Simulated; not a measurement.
Input file:

```
crystal:
  lattice:
    - [3.83290813, -2.10839465, 0.0]
    - [3.83290813, 2.10839465, 0.0]
    - [-0.67927532, 0.0, 10.87187367]
  atoms:
    - { symbol: C, position: [0.426593, 0.426593, 0.029481] }
    - { symbol: C, position: [0.573407, 0.573407, 0.970519] }
    - { symbol: I, position: [0.175589, 0.175589, 0.65906] }
    - { symbol: I, position: [0.824411, 0.824411, 0.34094] }
    - { symbol: La, position: [0.143947, 0.143947, 0.139025] }
    - { symbol: La, position: [0.856053, 0.856053, 0.860975] }
basis:
  ecutwfc: 420
kpoints:
  mp_grid: { grid: [8, 8, 4] }
hamiltonian:
  xc: pbe
scf:
  occupations: { method: gaussian, width: 0.05 }
output:
  forces: true
  stress: true
  eigenvalues: true
  write_density: true
  write_potential: true
  elf: true
  volumetric_format: npy
relax:
  adjacent_minimum: "off"
  f_tol: 0.005
  max_steps: 80
  cell: { stress_tol: 0.05 }
```

Launched as:

```sh
dft run input.yaml --threads 8 --pin off --max-ram 14336MiB --backend cpu --events-out ev --progress --plain --runs-dir out
```

Below, planes, directions and counts refer to the conventional cell (a = 7.67 Å, b = 4.18 Å, c = 11.66 Å, α = 90.00°, β = 93.36°, γ = 90.00°).

The fields are those of the run's last geometry, not of the input's.

Space group C2/m; a structure from a database of computed crystals, not necessarily the ambient phase.

These are results of DFT PBE, scalar-relativistic, plane waves, PAW, not measurements.

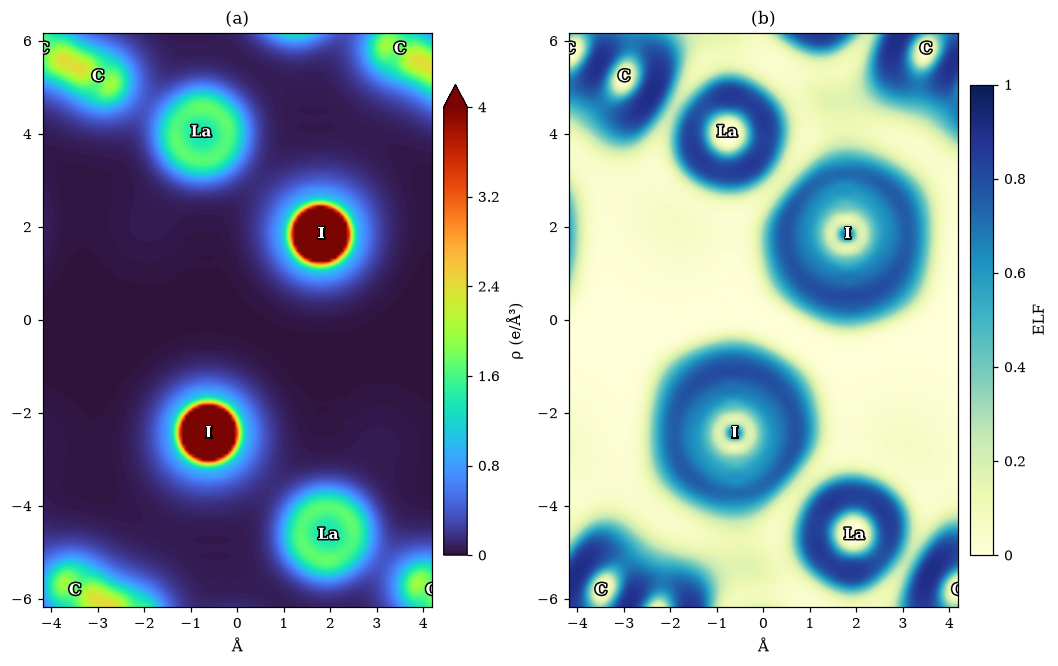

LaCI. (a) valence electron density; (b) electron localisation function on the (010) plane of the conventional cell.

The density is the valence pseudo-density of a PAW calculation; it isn't the true density close to the nuclei.

What does the map show?

Answer.
- The section cuts through C, I and La sites.
- C–C (1.32 Å): the density is about 2.4 e/Å³ at the midpoint; the ELF peaks at about 0.90 between the atoms.
- La–C (2.52 Å): ρ at the midpoint is about 0.42 e/Å³; the ELF peaks at about 0.90 in the valence shell of C, 0.7 Å from its nucleus, and drops to about 0.25 between the two atoms; no localised pair shows between them.
- La–I (3.38 Å): the density is about 0.16 e/Å³ at the midpoint; the ELF peaks at about 0.75 in the valence shell of I, 1.3 Å from its nucleus, and drops to about 0.15 between the two atoms (no localised pair shows between them).
- The density dies away to nearly zero in the voids.
- The features right at La lie inside the PAW spheres, where the map follows smoothed inner orbitals and isn't to be read closely.

Does the calculation give a band gap?

Answer. It is metallic or semimetallic at this level of theory: no gap opens.

Cost: the PBE cell relaxation behind this (6 atoms in its input) took 73 s of wall time on 8 threads of Arm Neoverse V2, with a peak memory of 1 GiB. The host was shared, and the program was a development build.
